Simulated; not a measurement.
# Formation energy of Cl_S in Li₂SiS₃

Cl on an S site (Cl_S) in Li₂SiS₃ (Cmc2₁), in a supercell of 48 atoms, by PBEsol. Formation energies are given with chemical potentials of the pure elements. For S that is the S-rich limit. Other conditions shift all charge states alike, by an amount that depends on the compounds of Cl too. The solid line is the lowest formation energy, dotted lines continue each charge state, and the slope is the charge.

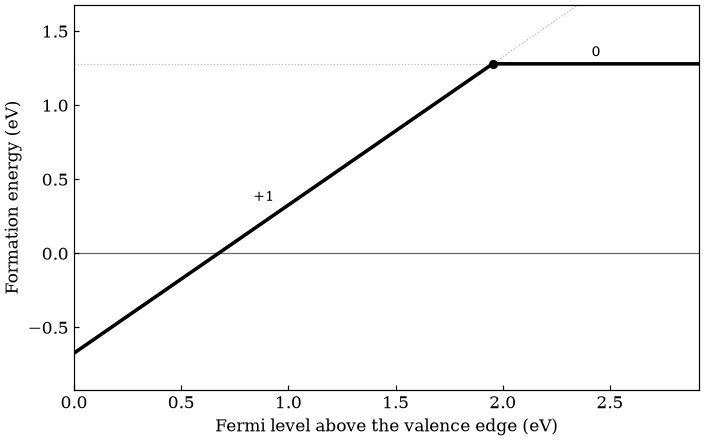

**Which charge state is the lowest with the Fermi level 2.3 eV above the valence edge, and what does the defect cost there?** 0, at 1.28 eV.

**Where is the level ε(+1/0)?** 1.95 eV above the valence edge, which is 0.96 eV below the conduction edge.

**Does it act as a donor or an acceptor when the Fermi level is in the middle of the gap?** As a donor: it is positively charged.

Where a line runs below zero the crystal would take up the defect until the Fermi level has moved. Charge states from +1 to 0 were run. The corrections for finite cell size reach 0.21 eV. PBEsol gives a gap of 2.92 eV, probably less than the measured one, and it can misplace deep levels by several tenths of an eV. Cl is taken from the pure element. If one of its compounds is more stable under these conditions, the defect costs more, by the same amount in every charge state. The host's structure is taken as given; whether Li₂SiS₃ has it at room conditions isn't tested.

Values given without a source come from calculations.

Measured cost of this study's runs, whether or not they are used above, all on 4 threads of Arm Neoverse V2, shared host:

| run | level | formula | atoms | charge | k-mesh | cutoff | runs | wall time |
| --- | --- | --- | --- | --- | --- | --- | --- | --- |
| relaxation of atoms | PBEsol, spin-polarised | Li16Si8S23Cl | 48 | 0 | 1×1×1 | 420 eV | 1 | 59 s |
| relaxation of atoms | PBEsol | Li16Si8S23Cl | 48 | +1 | 1×1×1 | 420 eV | 1 | 26 s |
| relaxation of atoms | PBEsol | Li2SiS3 | 24 | 0 | 1×1×2 | 420 eV | 1 | 4.3 s |
| SCF and bands | PBEsol | Li2SiS3 | 12 | 0 | 5×5×5 | 420 eV | 2 | 39 to 40 s each |
| SCF and fields at the nuclei, from a saved state | PBEsol, spin-polarised | Li16Si8S23Cl | 48 | 0 | 2×2×2 | 420 eV | 1 | 83 s |
| SCF, from a saved state | PBEsol | Li16Si8S23Cl | 48 | +1 | 2×2×2 | 420 eV | 1 | 37 s |
| SCF, from a saved state | PBEsol, spin-polarised | Li16Si8S23Cl | 48 | 0 | 2×2×2 | 420 eV | 1 | 69 s |
| SCF | PBEsol | Li2SiS3 | 24 | 0 | 2×2×4 | 420 eV | 1 | 18 s |
| place-levels (post-processing) | PBEsol | Li16Si8S23Cl | 48 | 0 | – | – | 1 | 0.16 s |

Each time is that of one step. Some steps read the files of earlier runs, which need not all be listed here.
